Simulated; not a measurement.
**WH+ (septet): correlated methods under varied settings**

Aim: run WH+ (septet) at one geometry under a spread of methods and options, and see what each costs and gives.

Computed with an electronic-structure code, Gaussian basis. Level: the settings change from run to run.

15 further runs of the same task are left out: 2 for a known fault of the program, 3 that didn't finish, 10 set aside as unsound or not needed.

### Step 1. What is computed

The geometry is a PBE0/def2-TZVP stationary point (not a proven minimum) of the parent state, kept for this charge and spin. No spin-orbit coupling is included. Elements past krypton take def2 core potentials.

2 atoms, charge 1, spin multiplicity 7.

Atoms are counted from 1 here; the program's logs count them from 0.

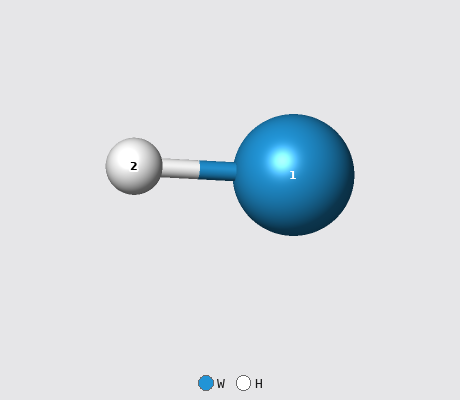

The structure; tungsten blue, hydrogen white; atoms are numbered from 1 in the order of the file.

### Step 2. HF/def2-SVP

in.yaml

```yaml
crystal:
  periodic: [false, false, false]
  atoms:
    - {symbol: W, position_ang: [0.000000, 0.000000, 0.000000]}
    - {symbol: H, position_ang: [0.000000, 0.000000, 1.712600]}
basis:
  gaussian: {orbitals: def2-SVP, fitting: {mean_field: def2-universal-jkfit}}
total_charge: 1
magnetization: {spin_polarized: false, initial_magnetization: 6}
hamiltonian: {xc: hf}
output: {orbitals: {seedname: orbitals}}
```

Launch:

```bash
$ dft run in.yaml --threads 1 --pin off --events-out ev --progress --plain --max-ram 2393MiB
```

What it wrote:

```text
Functional definition: HF
  name "HF"
  cite "Fock, Z. Phys. 61, 126 (1930) doi:10.1007/BF01340294"
  parent pbe
  exchange = exact_x
  correlation = 0
245 factors; integrals over basis functions are off by at most 3.2e-1 eV
mean field evaluation 1: about -1810.4193 eV, gradient 1.6e1 eV
mean field evaluation 2: about -1811.5065 eV, gradient 5.2e0 eV
mean field evaluation 4: about -1811.7011 eV, gradient 2.8e-1 eV
mean field evaluation 8: about -1811.7017 eV, gradient 1.7e-5 eV
mean field -1811.70166722 eV, -66.5788082547 hartree, gradient 1.7e-5 eV, S^2 12.000000; 0 other end points of the search recorded, 0 dependent functions left out
reference -1811.70166722 eV, -66.5788082547 hartree; 10, 4 occupied and 27, 33 virtual orbitals, 245 factors
Total energy: -1811.70166722 eV, -66.5788082547 hartree
```

Run time: 0.28 s. Hardware: 1 thread of AMD EPYC, shared host.

### Step 3. HF/def2-SVP

in.yaml: that of step 2 with these lines changed.

```diff
@@ -6,3 +6,3 @@
 basis:
-  gaussian: {orbitals: def2-SVP, fitting: {mean_field: def2-universal-jkfit}}
+  gaussian: {orbitals: def2-SVP}
 total_charge: 1
```

Launched as before.

What it wrote:

```text
Functional definition: HF
  name "HF"
  cite "Fock, Z. Phys. 61, 126 (1930) doi:10.1007/BF01340294"
  parent pbe
  exchange = exact_x
  correlation = 0
372 factors; integrals over basis functions are off by at most 1.1e-3 eV
mean field evaluation 1: about -1810.4138 eV, gradient 1.6e1 eV
mean field evaluation 2: about -1810.4198 eV, gradient 1.6e1 eV
mean field evaluation 4: about -1811.6764 eV, gradient 2.3e0 eV
mean field evaluation 8: about -1811.7023 eV, gradient 6.9e-4 eV
mean field -1811.70226069 eV, -66.5788300643 hartree, gradient 1.1e-5 eV, S^2 12.000000; 0 other end points of the search recorded, 0 dependent functions left out
reference -1811.70226069 eV, -66.5788300643 hartree; 10, 4 occupied and 27, 33 virtual orbitals, 372 factors
Total energy: -1811.70226069 eV, -66.5788300643 hartree
```

Run time: 0.55 s. Hardware: 1 thread of AMD EPYC, shared host.

### Step 4. CCSD on UHF/def2-mTZVP

in.yaml

```yaml
crystal:
  periodic: [false, false, false]
  atoms:
    - {symbol: W, position_ang: [0.000000, 0.000000, 0.000000]}
    - {symbol: H, position_ang: [0.000000, 0.000000, 1.712600]}
basis:
  gaussian: {orbitals: def2-mTZVP}
total_charge: 1
magnetization: {spin_polarized: true, initial_magnetization: 6}
correlation: {method: ccsd, electrons: all}
scf: {omitted_lower_state_checks: [cluster_reference]}
```

The command is unchanged.

What it wrote:

```text
Functional definition: HF
  name "HF"
  cite "Fock, Z. Phys. 61, 126 (1930) doi:10.1007/BF01340294"
  parent pbe
  exchange = exact_x
  correlation = 0
these checks for a lower state are left out or cut short: cluster_reference
447 factors; integrals over basis functions are off by at most 1.8e-4 eV
mean field evaluation 1: about -1809.9216 eV, gradient 1.6e1 eV
mean field evaluation 2: about -1809.9320 eV, gradient 1.6e1 eV
mean field evaluation 4: about -1811.3394 eV, gradient 1.5e0 eV
mean field evaluation 8: about -1811.3761 eV, gradient 2.4e-3 eV
mean field -1811.37612610 eV, -66.5668448393 hartree, gradient 9.9e-6 eV, S^2 12.005061; 0 other end points of the search recorded, 0 dependent functions left out
reference -1811.37612610 eV, -66.5668448393 hartree; 10, 4 occupied and 29, 35 virtual orbitals, 447 factors
second order -3.34005028 eV of doubles, -0.00000000 eV of singles
cycle   1  -3.54521338 eV  change   -2.1e-1 eV  update   4.4e-2
cycle   2  -3.62943263 eV  change   -8.4e-2 eV  update   1.9e-2
cycle   3  -3.64060600 eV  change   -1.1e-2 eV  update   1.0e-2
cycle   4  -3.63668816 eV  change    3.9e-3 eV  update   5.3e-3
cycle   5  -3.63940535 eV  change   -2.7e-3 eV  update   2.1e-3
cycle   6  -3.63932871 eV  change    7.7e-5 eV  update   5.5e-4
cycle   7  -3.63921736 eV  change    1.1e-4 eV  update   2.1e-4
cycle   8  -3.63923703 eV  change   -2.0e-5 eV  update   7.0e-5
cycle   9  -3.63923427 eV  change    2.8e-6 eV  update   2.0e-5
cycle  10  -3.63923775 eV  change   -3.5e-6 eV  update   5.8e-6
Total energy: -1815.01536384 eV, -66.7005843597 hartree
Checks for a lower state left out: cluster_reference
```

Run time: 1.6 s. Hardware: 1 thread of AMD EPYC, shared host.

From the report: ⟨S²⟩ of the determinant 12.005 (pure septet: 12.00); correlation -3.6392 eV; T1 0.018; largest double amplitude 0.03.

### Step 5. CASSCF(6,8)/def2-mTZVP

in.yaml

```yaml
crystal:
  periodic: [false, false, false]
  atoms:
    - {symbol: W, position_ang: [0.000000, 0.000000, 0.000000]}
    - {symbol: H, position_ang: [0.000000, 0.000000, 1.712600]}
basis:
  gaussian: {orbitals: def2-mTZVP}
total_charge: 1
magnetization: {spin_polarized: false, initial_magnetization: 6}
correlation: {active_space: {window: {electrons: 6, orbitals: 8}, states: [{multiplicity: 7, weights: [1, 1, 0.5, 1]}], root: 1}}
```

The command is unchanged.

What it wrote:

```text
Functional definition: HF
  name "HF"
  cite "Fock, Z. Phys. 61, 126 (1930) doi:10.1007/BF01340294"
  parent pbe
  exchange = exact_x
  correlation = 0
738 factors; integrals over basis functions are off by at most 1.6e-7 eV
mean field evaluation 1: about -1809.8218 eV, gradient 1.8e1 eV
mean field evaluation 2: about -1809.8301 eV, gradient 1.8e1 eV
mean field evaluation 4: about -1811.2093 eV, gradient 2.2e0 eV
mean field evaluation 8: about -1811.2332 eV, gradient 1.0e-1 eV
mean field -1811.23325893 eV, -66.5615945677 hartree, gradient 1.5e-6 eV, S^2 12.000000; 0 other end points of the search recorded, 0 dependent functions left out
reference -1811.23325893 eV, -66.5615945677 hartree; 10, 4 occupied and 29, 35 virtual orbitals, 738 factors
state -1811.16114877 eV, -66.5589445682 hartree
state -1809.12993887 eV, -66.4842989810 hartree
state -1809.12143078 eV, -66.4839863145 hartree
state -1808.87025523 eV, -66.4747557834 hartree
Total energy: -1809.12993887 eV, -66.4842989810 hartree
```

Run time: 7.5 s. Hardware: 1 thread of AMD EPYC, shared host.

From the report: 28 determinants; active occupations (of the averaged states) 1.00, 1.00, 1.00, 0.86, 0.71, 0.71, 0.71, 0.00.

### Step 6. All runs side by side

Where basis and cores are those of an earlier FCI/def2-SVP run (-1813.0736 eV), and the state is the same kind, the miss against it is given.

| level | correlated | functions | energy (eV) | from FCI (meV) | time |
| --- | --- | --- | --- | --- | --- |
| HF/def2-SVP |  | 37 | -1811.7017 | 1372.0 | 0.28 s |
| HF/def2-SVP |  | 37 | -1811.7023 | 1371.4 | 0.55 s |
| CCSD on UHF/def2-mTZVP | all | 39 | -1815.0154 |  | 1.6 s |
| CASSCF(6,8)/def2-mTZVP (excited root 1 of an average) |  | 39 | -1809.1299 |  | 7.5 s |

### Step 7. Summary of results

```
quantity                                                         value
    runs                                                             4
quickest                                           HF/def2-SVP, 0.28 s
 slowest  CASSCF(6,8)/def2-mTZVP (excited root 1 of an average), 7.5 s
```

In words: Total energies in different bases, with other cores or another treatment of relativity can't be set against each other. CASSCF(6,8)/def2-mTZVP (excited root 1 of an average) took 27 times as long as HF/def2-SVP; the jobs differ in more than the method. Hartree-Fock, CASSCF and CASCI lack dynamic correlation by design.
